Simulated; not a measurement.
# Mode Grüneisen parameters of NaH

NaH in the cubic space group Fm3̄m; a = 4.791 Å. Phonons computed with PBEsol by density-functional perturbation theory on 4 × 4 × 4 wavevectors (a plane-wave cutoff of 420 eV and 8 × 8 × 8 k-points).

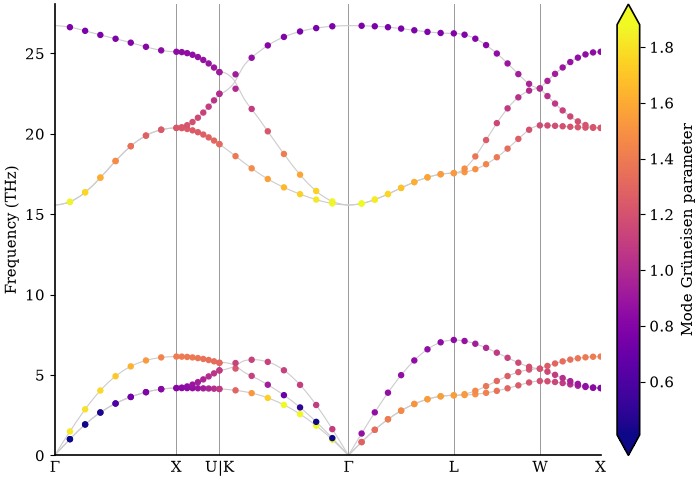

The Grüneisen parameter of a mode, −d ln ω / d ln V, tells how its frequency responds to a change of volume; here it comes from phonons at 98.5 and 101.5 % of the volume. Apart from Γ itself it runs on this path from 0.21 (between Γ and X, about 12 % of the way from Γ, 1.01 THz) to 1.98 (between Γ and K, about 38 % of the way from Γ, 2.57 THz). All the modes shown soften when the crystal expands.

The run (DFPT phonons, PBEsol, NaH, 2 atoms, k-mesh 8×8×8, cutoff 420 eV, q-mesh 4×4×4) took 45 s on 2 threads of Arm Neoverse V1, shared host.
